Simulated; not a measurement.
# Al2H2 (triplet): PBE, r2SCAN, PBE0, B3LYP, wB97M-V, B2PLYP over vertical spin and charge gaps, cc-pVDZ, part 2 of 3

Gaussian basis; cc-pVDZ, all electrons in the functionals, frozen cores in the correlation of double hybrids and RPA. The steps go on from the part before.

## (16) PBE0, charge 1, quartet

The input, in.yaml:

```yaml
crystal:
  periodic: [false, false, false]
  atoms:
    - {symbol: Al, position_ang: [0.000000, 0.000000, -1.200958]}
    - {symbol: Al, position_ang: [0.000000, 0.000000, 1.344142]}
    - {symbol: H, position_ang: [0.000000, 1.418400, -1.916458]}
    - {symbol: H, position_ang: [0.000000, -1.418400, -1.916458]}
basis:
  gaussian: {orbitals: cc-pVDZ}
total_charge: 1
magnetization: {spin_polarized: true, initial_magnetization: 3}
hamiltonian: {xc: {name: PBE0}}
output: {forces: true, orbitals: {seedname: orbitals}}
```

Run with:

```sh
$ dft run in.yaml --threads 1 --pin off --events-out ev --progress --plain --max-ram 2816MiB --backend cpu
```

Output:

```text
Functional definition: PBE0
  name "PBE0"
  cite "Adamo & Barone, J. Chem. Phys. 110, 6158 (1999) doi:10.1063/1.478522"
  cite "Perdew, Burke & Ernzerhof, Phys. Rev. Lett. 77, 3865 (1996) doi:10.1103/PhysRevLett.77.3865"
  parent pbe
  parameter a = 0.25
  parameter kappa = 0.804
  parameter beta = 0.06672455060314922
  exchange = (1 - a)*pbe_x(kappa = kappa, mu = beta*pi^2/3) + a*exact_x
  correlation = pbe_c(beta = beta)
448 factors; integrals over basis functions are off by at most 9.2e-4 eV
mean field evaluation 1: about -13204.2500 eV, gradient 1.3e1 eV
mean field evaluation 2: about -13195.5135 eV, gradient 2.9e1 eV
mean field evaluation 4: about -13206.8418 eV, gradient 4.2e0 eV
mean field evaluation 8: about -13207.2111 eV, gradient 1.5e-1 eV
mean field evaluation 16: about -13207.2118 eV, gradient 1.2e-3 eV
mean field evaluation 32: about -13207.2311 eV, gradient 1.6e-2 eV
mean field evaluation 64: about -13207.1848 eV, gradient 5.3e-1 eV
mean field -13207.23114895 eV, -485.3567925411 hartree, gradient 2.0e-6 eV, S^2 3.752841; 4 other end points of the search recorded, 0 dependent functions left out
the calculation of the forces begins
reference -13207.23118127 eV, -485.3567937287 hartree; 15, 12 occupied and 31, 34 virtual orbitals, 448 factors
Total energy: -13207.23118127 eV, -485.3567937287 hartree
Atom 0 at     0.000000     0.000000    -1.200958 Å, force     0.000000    -0.000000    -1.204965 eV/Å
Atom 1 at     0.000000     0.000000     1.344142 Å, force    -0.000000    -0.000000     0.555950 eV/Å
Atom 2 at     0.000000     1.418400    -1.916458 Å, force    -0.000000     0.439878     0.324507 eV/Å
Atom 3 at     0.000000    -1.418400    -1.916458 Å, force    -0.000000    -0.439878     0.324507 eV/Å
Dipole moment:    -0.000000    -0.000000     0.390002 e Å
```

Wall time 6.5 s (1 thread of AMD EPYC 7R13, shared host).

From the report: ⟨S²⟩ of the determinant 3.753 (pure quartet: 3.75).

From charge 0, triplet: +1008.6 kJ/mol.

The fields below are evaluated on a grid from the run's orbitals.

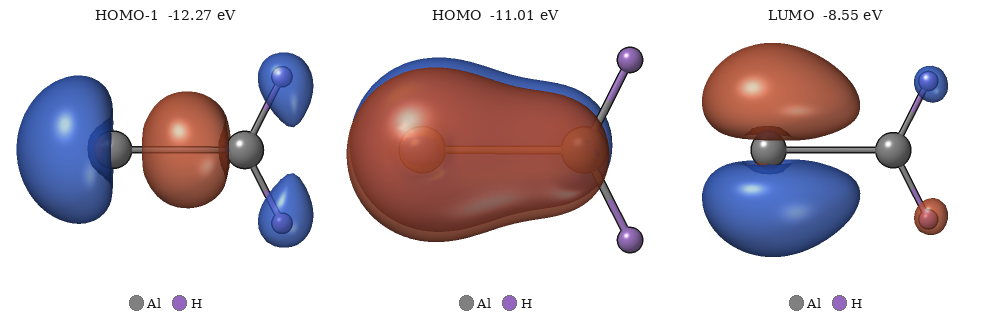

PBE0/cc-pVDZ orbitals (alpha spin) near the gap, drawn at the value that encloses 70 % of each; the two colours are the two signs.

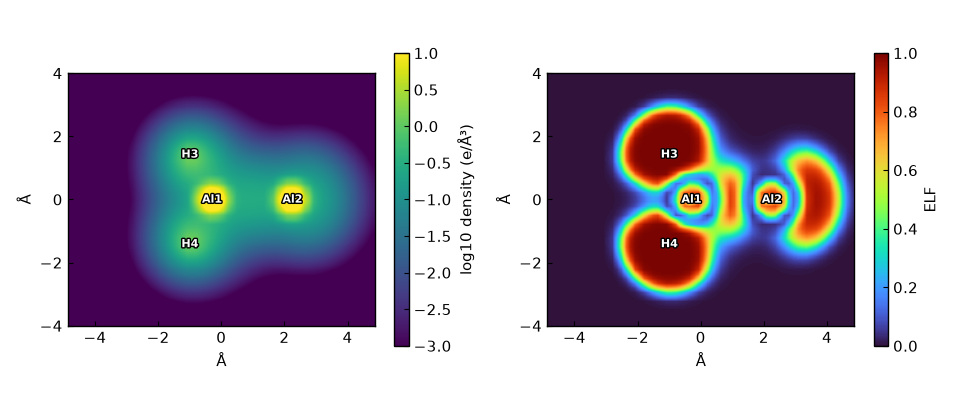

Density (left) and ELF (right) in a plane through or near 4 of the atoms.

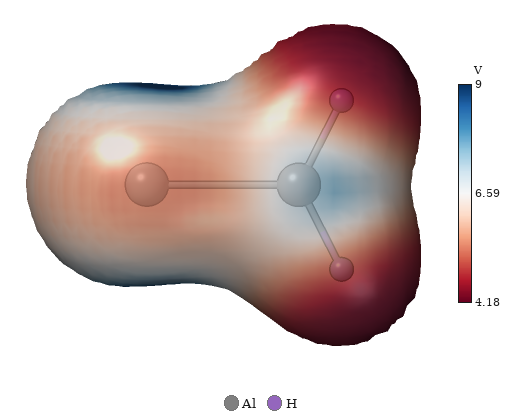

The potential that a unit positive charge feels on the 0.002 e/bohr³ surface, from 4.18 to 9.00 V.

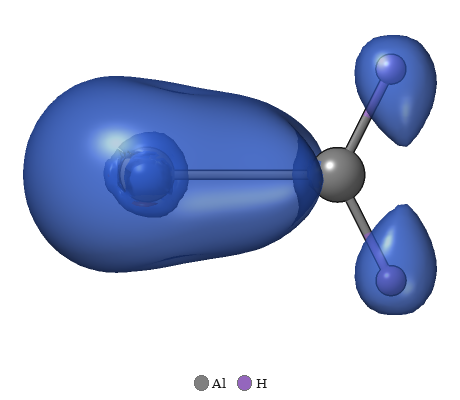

Spin density at ±0.04 e/Å³ (alpha excess blue, beta excess red).

## (17) B3LYP, charge 0, triplet

in.yaml, as its differences from that of step 16:

```diff
@@ -9,5 +9,3 @@
   gaussian: {orbitals: cc-pVDZ}
-total_charge: 1
-magnetization: {spin_polarized: true, initial_magnetization: 3}
-hamiltonian: {xc: {name: PBE0}}
-output: {forces: true, orbitals: {seedname: orbitals}}
+magnetization: {spin_polarized: true, initial_magnetization: 2}
+hamiltonian: {xc: {name: B3LYP}}
```

The command is unchanged.

Output (excerpt; [...] marks lines left out):

```text
Functional definition: B3LYP
  name "B3LYP"
  cite "Stephens, Devlin, Chabalowski & Frisch, J. Phys. Chem. 98, 11623 (1994) doi:10.1021/j100096a001"
  cite "Becke, Phys. Rev. A 38, 3098 (1988) doi:10.1103/PhysRevA.38.3098"
  cite "Lee, Yang & Parr, Phys. Rev. B 37, 785 (1988) doi:10.1103/PhysRevB.37.785"
  cite "Vosko, Wilk & Nusair, Can. J. Phys. 58, 1200 (1980) doi:10.1139/p80-159"
[...]
448 factors; integrals over basis functions are off by at most 9.2e-4 eV
[...]
mean field -13225.07703094 eV, -486.0126166079 hartree, gradient 3.1e-5 eV, S^2 2.003985; 1 other end points of the search recorded, 0 dependent functions left out
reference -13225.07724817 eV, -486.0126245909 hartree; 15, 13 occupied and 31, 33 virtual orbitals, 448 factors
Total energy: -13225.07724817 eV, -486.0126245909 hartree
```

It took 1.6 s on 1 thread of AMD EPYC 7R13, shared host.

From the report: ⟨S²⟩ of the determinant 2.004 (pure triplet: 2.00).

## (18) B3LYP, charge 0, singlet

in.yaml, as its differences from that of step 17:

```diff
@@ -9,3 +9,3 @@
   gaussian: {orbitals: cc-pVDZ}
-magnetization: {spin_polarized: true, initial_magnetization: 2}
+magnetization: {spin_polarized: true, initial_magnetization: 0}
 hamiltonian: {xc: {name: B3LYP}}
```

Launched as before.

Output (excerpt; [...] marks lines left out):

```text
Functional definition: B3LYP
  name "B3LYP"
  cite "Stephens, Devlin, Chabalowski & Frisch, J. Phys. Chem. 98, 11623 (1994) doi:10.1021/j100096a001"
  cite "Becke, Phys. Rev. A 38, 3098 (1988) doi:10.1103/PhysRevA.38.3098"
  cite "Lee, Yang & Parr, Phys. Rev. B 37, 785 (1988) doi:10.1103/PhysRevB.37.785"
  cite "Vosko, Wilk & Nusair, Can. J. Phys. 58, 1200 (1980) doi:10.1139/p80-159"
[...]
448 factors; integrals over basis functions are off by at most 9.2e-4 eV
[...]
mean field -13225.30149611 eV, -486.0208655506 hartree, gradient 1.5e-5 eV, S^2 0.519975; 10 other end points of the search recorded, 0 dependent functions left out
reference -13225.30172133 eV, -486.0208738273 hartree; 14, 14 occupied and 32, 32 virtual orbitals, 448 factors
Total energy: -13225.30172133 eV, -486.0208738273 hartree
```

Wall time 6 s (1 thread of AMD EPYC 7R13, shared host).

From the report: ⟨S²⟩ of the determinant 0.520 (pure singlet: 0.00). The determinant is far from a pure spin state, so its energy mixes those of several spin states (harmless only where they are near-degenerate, as at dissociation).

From charge 0, triplet: -21.7 kJ/mol.

## (19) B3LYP, charge 0, quintet

in.yaml, as its differences from that of step 18:

```diff
@@ -9,3 +9,3 @@
   gaussian: {orbitals: cc-pVDZ}
-magnetization: {spin_polarized: true, initial_magnetization: 0}
+magnetization: {spin_polarized: true, initial_magnetization: 4}
 hamiltonian: {xc: {name: B3LYP}}
```

Same command.

Output (excerpt; [...] marks lines left out):

```text
Functional definition: B3LYP
  name "B3LYP"
  cite "Stephens, Devlin, Chabalowski & Frisch, J. Phys. Chem. 98, 11623 (1994) doi:10.1021/j100096a001"
  cite "Becke, Phys. Rev. A 38, 3098 (1988) doi:10.1103/PhysRevA.38.3098"
  cite "Lee, Yang & Parr, Phys. Rev. B 37, 785 (1988) doi:10.1103/PhysRevB.37.785"
  cite "Vosko, Wilk & Nusair, Can. J. Phys. 58, 1200 (1980) doi:10.1139/p80-159"
[...]
448 factors; integrals over basis functions are off by at most 9.2e-4 eV
[...]
mean field -13221.04709790 eV, -485.8645193001 hartree, gradient 3.6e-5 eV, S^2 6.001732; 2 other end points of the search recorded, 0 dependent functions left out
reference -13221.04731033 eV, -485.8645271068 hartree; 16, 12 occupied and 30, 34 virtual orbitals, 448 factors
Total energy: -13221.04731033 eV, -485.8645271068 hartree
```

Wall time 2.4 s (1 thread of AMD EPYC 7R13, shared host).

From the report: ⟨S²⟩ of the determinant 6.002 (pure quintet: 6.00).

From charge 0, triplet: +388.8 kJ/mol.

## (20) B3LYP, charge 1, doublet

in.yaml, as its differences from that of step 19:

```diff
@@ -9,3 +9,4 @@
   gaussian: {orbitals: cc-pVDZ}
-magnetization: {spin_polarized: true, initial_magnetization: 4}
+total_charge: 1
+magnetization: {spin_polarized: true, initial_magnetization: 1}
 hamiltonian: {xc: {name: B3LYP}}
```

The command is unchanged.

Output (excerpt; [...] marks lines left out):

```text
Functional definition: B3LYP
  name "B3LYP"
  cite "Stephens, Devlin, Chabalowski & Frisch, J. Phys. Chem. 98, 11623 (1994) doi:10.1021/j100096a001"
  cite "Becke, Phys. Rev. A 38, 3098 (1988) doi:10.1103/PhysRevA.38.3098"
  cite "Lee, Yang & Parr, Phys. Rev. B 37, 785 (1988) doi:10.1103/PhysRevB.37.785"
  cite "Vosko, Wilk & Nusair, Can. J. Phys. 58, 1200 (1980) doi:10.1139/p80-159"
[...]
448 factors; integrals over basis functions are off by at most 9.2e-4 eV
[...]
mean field -13218.44514571 eV, -485.7688993210 hartree, gradient 3.5e-5 eV, S^2 0.755578; 1 other end points of the search recorded, 0 dependent functions left out
reference -13218.44537806 eV, -485.7689078597 hartree; 14, 13 occupied and 32, 33 virtual orbitals, 448 factors
Total energy: -13218.44537806 eV, -485.7689078597 hartree
```

Wall time 1.2 s (1 thread of AMD EPYC 7R13, shared host).

From the report: ⟨S²⟩ of the determinant 0.756 (pure doublet: 0.75).

From charge 0, triplet: +639.9 kJ/mol.

## (21) B3LYP, charge 1, quartet

in.yaml, as its differences from that of step 20:

```diff
@@ -10,3 +10,3 @@
 total_charge: 1
-magnetization: {spin_polarized: true, initial_magnetization: 1}
+magnetization: {spin_polarized: true, initial_magnetization: 3}
 hamiltonian: {xc: {name: B3LYP}}
```

Launched as before.

Output (excerpt; [...] marks lines left out):

```text
Functional definition: B3LYP
  name "B3LYP"
  cite "Stephens, Devlin, Chabalowski & Frisch, J. Phys. Chem. 98, 11623 (1994) doi:10.1021/j100096a001"
  cite "Becke, Phys. Rev. A 38, 3098 (1988) doi:10.1103/PhysRevA.38.3098"
  cite "Lee, Yang & Parr, Phys. Rev. B 37, 785 (1988) doi:10.1103/PhysRevB.37.785"
  cite "Vosko, Wilk & Nusair, Can. J. Phys. 58, 1200 (1980) doi:10.1139/p80-159"
[...]
448 factors; integrals over basis functions are off by at most 9.2e-4 eV
[...]
mean field -13214.58379445 eV, -485.6269972795 hartree, gradient 1.2e-5 eV, S^2 3.769787; 4 other end points of the search recorded, 0 dependent functions left out
reference -13214.58401397 eV, -485.6270053466 hartree; 15, 12 occupied and 31, 34 virtual orbitals, 448 factors
Total energy: -13214.58401397 eV, -485.6270053466 hartree
```

It took 3.8 s on 1 thread of AMD EPYC 7R13, shared host.

From the report: ⟨S²⟩ of the determinant 3.770 (pure quartet: 3.75).

From charge 0, triplet: +1012.4 kJ/mol.

## (22) wB97M-V, charge 0, triplet

in.yaml, as its differences from that of step 21:

```diff
@@ -9,4 +9,4 @@
   gaussian: {orbitals: cc-pVDZ}
-total_charge: 1
-magnetization: {spin_polarized: true, initial_magnetization: 3}
-hamiltonian: {xc: {name: B3LYP}}
+magnetization: {spin_polarized: true, initial_magnetization: 2}
+hamiltonian: {xc: {name: wB97M-V}}
+output: {orbitals: {seedname: orbitals}}
```

Same command.

Output (excerpt; [...] marks lines left out):

```text
Functional definition: wB97M-V
  name "wB97M-V"
  cite "Mardirossian & Head-Gordon, J. Chem. Phys. 144, 214110 (2016) doi:10.1063/1.4952647"
  cite "Becke, J. Chem. Phys. 107, 8554 (1997) doi:10.1063/1.475007"
  cite "Vydrov & Van Voorhis, J. Chem. Phys. 133, 244103 (2010) doi:10.1063/1.3521275"
  # Of w^i u^j: cxij and so on, Table III.
[...]
  gx(w, u) = 1 - cx + cx01*u + cx10*w
[...]
448 factors; integrals over basis functions are off by at most 9.2e-4 eV
171 factors; integrals over basis functions are off by at most 1.8e-5 eV
[...]
mean field -13222.59981044 eV, -485.9215804337 hartree, gradient 5.9e-6 eV, S^2 2.002514; 1 other end points of the search recorded, 0 dependent functions left out
reference -13222.59985145 eV, -485.9215819408 hartree; 15, 13 occupied and 31, 33 virtual orbitals, 448 factors
Total energy: -13222.59985145 eV, -485.9215819408 hartree
```

Run time: 9 s. Hardware: 1 thread of AMD EPYC 7R13, shared host; peak memory 0.26 GiB.

From the report: ⟨S²⟩ of the determinant 2.003 (pure triplet: 2.00).

## (23) wB97M-V, charge 0, singlet

in.yaml, as its differences from that of step 22:

```diff
@@ -9,3 +9,3 @@
   gaussian: {orbitals: cc-pVDZ}
-magnetization: {spin_polarized: true, initial_magnetization: 2}
+magnetization: {spin_polarized: true, initial_magnetization: 0}
 hamiltonian: {xc: {name: wB97M-V}}
```

The command is unchanged.

Output (excerpt; [...] marks lines left out):

```text
Functional definition: wB97M-V
  name "wB97M-V"
  cite "Mardirossian & Head-Gordon, J. Chem. Phys. 144, 214110 (2016) doi:10.1063/1.4952647"
  cite "Becke, J. Chem. Phys. 107, 8554 (1997) doi:10.1063/1.475007"
  cite "Vydrov & Van Voorhis, J. Chem. Phys. 133, 244103 (2010) doi:10.1063/1.3521275"
  # Of w^i u^j: cxij and so on, Table III.
[...]
  gx(w, u) = 1 - cx + cx01*u + cx10*w
[...]
448 factors; integrals over basis functions are off by at most 9.2e-4 eV
171 factors; integrals over basis functions are off by at most 1.8e-5 eV
[...]
mean field -13222.95356664 eV, -485.9345807341 hartree, gradient 5.6e-6 eV, S^2 0.000000; 3 other end points of the search recorded, 0 dependent functions left out
reference -13222.95361082 eV, -485.9345823576 hartree; 14, 14 occupied and 32, 32 virtual orbitals, 448 factors
Total energy: -13222.95361082 eV, -485.9345823576 hartree
```

Run time: 10 s. Hardware: 1 thread of AMD EPYC 7R13, shared host; peak memory 0.26 GiB.

From the report: ⟨S²⟩ of the determinant 0.000 (pure singlet: 0.00).

From charge 0, triplet: -34.1 kJ/mol.

## (24) wB97M-V, charge 0, quintet

in.yaml, as its differences from that of step 23:

```diff
@@ -9,3 +9,3 @@
   gaussian: {orbitals: cc-pVDZ}
-magnetization: {spin_polarized: true, initial_magnetization: 0}
+magnetization: {spin_polarized: true, initial_magnetization: 4}
 hamiltonian: {xc: {name: wB97M-V}}
```

Same command.

Output (excerpt; [...] marks lines left out):

```text
Functional definition: wB97M-V
  name "wB97M-V"
  cite "Mardirossian & Head-Gordon, J. Chem. Phys. 144, 214110 (2016) doi:10.1063/1.4952647"
  cite "Becke, J. Chem. Phys. 107, 8554 (1997) doi:10.1063/1.475007"
  cite "Vydrov & Van Voorhis, J. Chem. Phys. 133, 244103 (2010) doi:10.1063/1.3521275"
  # Of w^i u^j: cxij and so on, Table III.
[...]
  gx(w, u) = 1 - cx + cx01*u + cx10*w
[...]
448 factors; integrals over basis functions are off by at most 9.2e-4 eV
171 factors; integrals over basis functions are off by at most 1.8e-5 eV
[...]
mean field -13218.40264238 eV, -485.7673373524 hartree, gradient 2.8e-5 eV, S^2 6.000835; 2 other end points of the search recorded, 0 dependent functions left out
reference -13218.40268275 eV, -485.7673388358 hartree; 16, 12 occupied and 30, 34 virtual orbitals, 448 factors
Total energy: -13218.40268275 eV, -485.7673388358 hartree
```

Run time: 18 s. Hardware: 1 thread of AMD EPYC 7R13, shared host; peak memory 0.26 GiB.

From the report: ⟨S²⟩ of the determinant 6.001 (pure quintet: 6.00).

From charge 0, triplet: +405.0 kJ/mol.

## (25) wB97M-V, charge 1, doublet

in.yaml, as its differences from that of step 24:

```diff
@@ -9,3 +9,4 @@
   gaussian: {orbitals: cc-pVDZ}
-magnetization: {spin_polarized: true, initial_magnetization: 4}
+total_charge: 1
+magnetization: {spin_polarized: true, initial_magnetization: 1}
 hamiltonian: {xc: {name: wB97M-V}}
```

Same command.

Output (excerpt; [...] marks lines left out):

```text
Functional definition: wB97M-V
  name "wB97M-V"
  cite "Mardirossian & Head-Gordon, J. Chem. Phys. 144, 214110 (2016) doi:10.1063/1.4952647"
  cite "Becke, J. Chem. Phys. 107, 8554 (1997) doi:10.1063/1.475007"
  cite "Vydrov & Van Voorhis, J. Chem. Phys. 133, 244103 (2010) doi:10.1063/1.3521275"
  # Of w^i u^j: cxij and so on, Table III.
[...]
  gx(w, u) = 1 - cx + cx01*u + cx10*w
[...]
448 factors; integrals over basis functions are off by at most 9.2e-4 eV
171 factors; integrals over basis functions are off by at most 1.8e-5 eV
[...]
mean field -13216.18772916 eV, -485.6859407928 hartree, gradient 4.5e-5 eV, S^2 0.753913; 1 other end points of the search recorded, 0 dependent functions left out
reference -13216.18777550 eV, -485.6859424957 hartree; 14, 13 occupied and 32, 33 virtual orbitals, 448 factors
Total energy: -13216.18777550 eV, -485.6859424957 hartree
```

Wall time 6.5 s (1 thread of AMD EPYC 7R13, shared host); peak memory 0.25 GiB.

From the report: ⟨S²⟩ of the determinant 0.754 (pure doublet: 0.75).

From charge 0, triplet: +618.7 kJ/mol.

## (26) wB97M-V, charge 1, quartet

in.yaml, as its differences from that of step 25:

```diff
@@ -10,4 +10,4 @@
 total_charge: 1
-magnetization: {spin_polarized: true, initial_magnetization: 1}
+magnetization: {spin_polarized: true, initial_magnetization: 3}
 hamiltonian: {xc: {name: wB97M-V}}
-output: {orbitals: {seedname: orbitals}}
+output: {forces: true, orbitals: {seedname: orbitals}}
```

Launched as before.

Output:

```text
Functional definition: wB97M-V
  name "wB97M-V"
  cite "Mardirossian & Head-Gordon, J. Chem. Phys. 144, 214110 (2016) doi:10.1063/1.4952647"
  cite "Becke, J. Chem. Phys. 107, 8554 (1997) doi:10.1063/1.475007"
  cite "Vydrov & Van Voorhis, J. Chem. Phys. 133, 244103 (2010) doi:10.1063/1.3521275"
  # Of w^i u^j: cxij and so on, Table III.
  parameter omega = 0.3/bohr
  parameter cx = 0.15
  parameter cx01 = 1.007
  parameter cx10 = 0.259
  parameter css00 = 0.443
  parameter css04 = -1.437
  parameter css10 = -4.535
  parameter css20 = -3.390
  parameter css43 = 4.278
  parameter cos00 = 1.000
  parameter cos10 = 1.358
  parameter cos20 = 2.924
  parameter cos21 = -8.812
  parameter cos60 = -1.390
  parameter cos61 = 9.142
  parameter b = 6.0
  parameter c = 0.01
  gx(w, u) = 1 - cx + cx01*u + cx10*w
  gss(w, u) = css00 + css04*u^4 + css10*w + css20*w^2 + css43*w^4*u^3
  gos(w, u) = cos00 + cos10*w + (cos20 + cos21*u)*w^2 + (cos60 + cos61*u)*w^6
  exchange = spin_sum(e_x_unif_sr(omega)*gx(b97_w, b97_u_x)) + cx*exact_x_sr(omega) + exact_x_lr(omega)
  correlation = spin_sum(e_c_pw_mod_same_spin*gss(b97_w, b97_u_same))
      + integral(e_c_pw_mod_opposite_spin*gos(b97_w_opposite, b97_u_opposite)) + vv10(b, c)
448 factors; integrals over basis functions are off by at most 9.2e-4 eV
171 factors; integrals over basis functions are off by at most 1.8e-5 eV
mean field evaluation 1: about -13211.4793 eV, gradient 5.5e0 eV
mean field evaluation 2: about -13211.9278 eV, gradient 1.9e0 eV
mean field evaluation 4: about -13211.9794 eV, gradient 6.3e-1 eV
mean field evaluation 8: about -13212.0181 eV, gradient 6.2e-2 eV
mean field evaluation 16: about -13212.0183 eV, gradient 2.9e-4 eV
mean field -13212.01832479 eV, -485.5327180084 hartree, gradient 8.6e-6 eV, S^2 3.771383; 2 other end points of the search recorded, 0 dependent functions left out
the calculation of the forces begins
reference -13212.01836663 eV, -485.5327195459 hartree; 15, 12 occupied and 31, 34 virtual orbitals, 448 factors
Total energy: -13212.01836663 eV, -485.5327195459 hartree
Atom 0 at     0.000000     0.000000    -1.200958 Å, force     0.000000    -0.000000     2.333933 eV/Å
Atom 1 at     0.000000     0.000000     1.344142 Å, force    -0.000000     0.000000     0.263389 eV/Å
Atom 2 at     0.000000     1.418400    -1.916458 Å, force     0.000000     0.916533    -1.298661 eV/Å
Atom 3 at     0.000000    -1.418400    -1.916458 Å, force    -0.000000    -0.916533    -1.298661 eV/Å
Dipole moment:    -0.000000     0.000000    -0.128099 e Å
```

Run time: 7 s. Hardware: 1 thread of AMD EPYC 7R13, shared host; peak memory 0.26 GiB.

From the report: ⟨S²⟩ of the determinant 3.771 (pure quartet: 3.75).

From charge 0, triplet: +1021.0 kJ/mol.

## (27) B2PLYP, charge 0, triplet

in.yaml, as its differences from that of step 26:

```diff
@@ -9,5 +9,4 @@
   gaussian: {orbitals: cc-pVDZ}
-total_charge: 1
-magnetization: {spin_polarized: true, initial_magnetization: 3}
-hamiltonian: {xc: {name: wB97M-V}}
-output: {forces: true, orbitals: {seedname: orbitals}}
+magnetization: {spin_polarized: true, initial_magnetization: 2}
+hamiltonian: {xc: {name: B2PLYP}}
+correlation: {electrons: outside_noble_gas}
```

Launched as before.

Output (excerpt; [...] marks lines left out):

```text
Functional definition: B2PLYP
  name "B2PLYP"
  cite "Grimme, J. Chem. Phys. 124, 034108 (2006) doi:10.1063/1.2148954"
  cite "Becke, Phys. Rev. A 38, 3098 (1988) doi:10.1103/PhysRevA.38.3098"
  cite "Lee, Yang & Parr, Phys. Rev. B 37, 785 (1988) doi:10.1103/PhysRevB.37.785"
[...]
448 factors; integrals over basis functions are off by at most 9.2e-4 eV
[...]
mean field -13216.24490269 eV, -485.6880418812 hartree, gradient 3.3e-6 eV, S^2 2.008671; 2 other end points of the search recorded, 0 dependent functions left out
10 core orbitals not correlated: weight in the atoms' cores, before any rotation towards them, 1.000 or more for the frozen orbitals, at most 0.000 for the correlated occupied ones
reference -13216.24503873 eV, -485.6880468808 hartree; 5, 3 occupied and 31, 33 virtual orbitals, 448 factors
second order -3.55458875 eV of doubles, -0.00000000 eV of singles
Total energy: -13217.20477770 eV, -485.7233166372 hartree
```

Wall time 1.9 s (1 thread of AMD EPYC 7R13, shared host).

From the report: ⟨S²⟩ of the determinant 2.009 (pure triplet: 2.00).

## (28) B2PLYP, charge 0, singlet

in.yaml, as its differences from that of step 27:

```diff
@@ -9,3 +9,3 @@
   gaussian: {orbitals: cc-pVDZ}
-magnetization: {spin_polarized: true, initial_magnetization: 2}
+magnetization: {spin_polarized: true, initial_magnetization: 0}
 hamiltonian: {xc: {name: B2PLYP}}
```

Launched as before.

Output (excerpt; [...] marks lines left out):

```text
Functional definition: B2PLYP
  name "B2PLYP"
  cite "Grimme, J. Chem. Phys. 124, 034108 (2006) doi:10.1063/1.2148954"
  cite "Becke, Phys. Rev. A 38, 3098 (1988) doi:10.1103/PhysRevA.38.3098"
  cite "Lee, Yang & Parr, Phys. Rev. B 37, 785 (1988) doi:10.1103/PhysRevB.37.785"
[...]
448 factors; integrals over basis functions are off by at most 9.2e-4 eV
[...]
mean field -13216.46079673 eV, -485.6959758409 hartree, gradient 1.4e-6 eV, S^2 0.635087; 9 other end points of the search recorded, 0 dependent functions left out
10 core orbitals not correlated: weight in the atoms' cores, before any rotation towards them, 1.000 or more for the frozen orbitals, at most 0.000 for the correlated occupied ones
reference -13216.46093835 eV, -485.6959810453 hartree; 4, 4 occupied and 32, 32 virtual orbitals, 448 factors
second order -3.47608886 eV of doubles, -0.00000000 eV of singles
Total energy: -13217.39948234 eV, -485.7304719009 hartree
```

Wall time 5.5 s (1 thread of AMD EPYC 7R13, shared host).

From the report: ⟨S²⟩ of the determinant 0.635 (pure singlet: 0.00). The determinant is far from a pure spin state, so its energy mixes those of several spin states (harmless only where they are near-degenerate, as at dissociation).

From charge 0, triplet: -18.8 kJ/mol.

[end of part 2 of 3]
